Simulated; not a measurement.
# Cr⁺ in [Ar] 3d5: an all-electron calculation

Aim: the levels, the sizes of the orbitals and the parts of the energy of the chromium ion Cr+.

Method: non-relativistic Kohn-Sham, r2SCAN, spin-polarised, spherical densities, point nucleus; open shells are filled with parallel spins first. Code: a radial shooting solver on a logarithmic mesh, Libxc functionals.

### 1 What is computed

| Quantity | Value |
| --- | --- |
| element | chromium (Z = 24) |
| charge | +1 |
| electrons | 23 |
| configuration | [Ar] 3d5 |

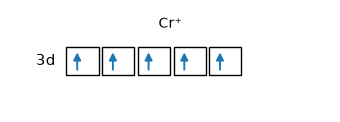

Outer shells as boxes.

### 2 The run

Input:

```text
Z 24
configuration [Ar] 3d5 4s0 4p0 4d0 4f0
relativity non-relativistic
functional r2scan,r2scan
spin polarised
nucleus point
```

Run with:

```console
> python run_ks.py task.json out
```

The same process makes all the runs of this session.

What does the calculation give?

**Answer**, as computed:

```
                        quantity                   value
                    total energy     -1044.17652 hartree
exchange-correlation share of it                  4.66 %
                            −T/E                  0.9992
          highest occupied level       3d up, -11.070 eV
    most extended occupied level  3d up, <r> = 1.36 bohr
 radius at density 0.001 e/bohr³               3.50 bohr
    maxima of the radial density                       3
         ionisation energy, NIST        16.486 (exp.) eV
```

**Reading.** 3 principal shells are occupied and 3 maxima appear in the radial density. The ratio −T/E is 0.9992; for a non-relativistic Coulomb system it is 1 up to the kinetic part of correlation. Minus the highest eigenvalue, 11.070 eV, is 67 % of the tabulated ionisation energy (16.486 eV); the potential of a semilocal functional falls off too fast, so its top eigenvalue is too shallow. Open shells are spherical and high-spin; term and fine-structure splittings are not resolved.

**Sources of the measured values.**

NIST reports: ionisation energy of Cr⁺ 16.4863 eV.

The run behind this took 0.19 s on one thread (processor not recorded).
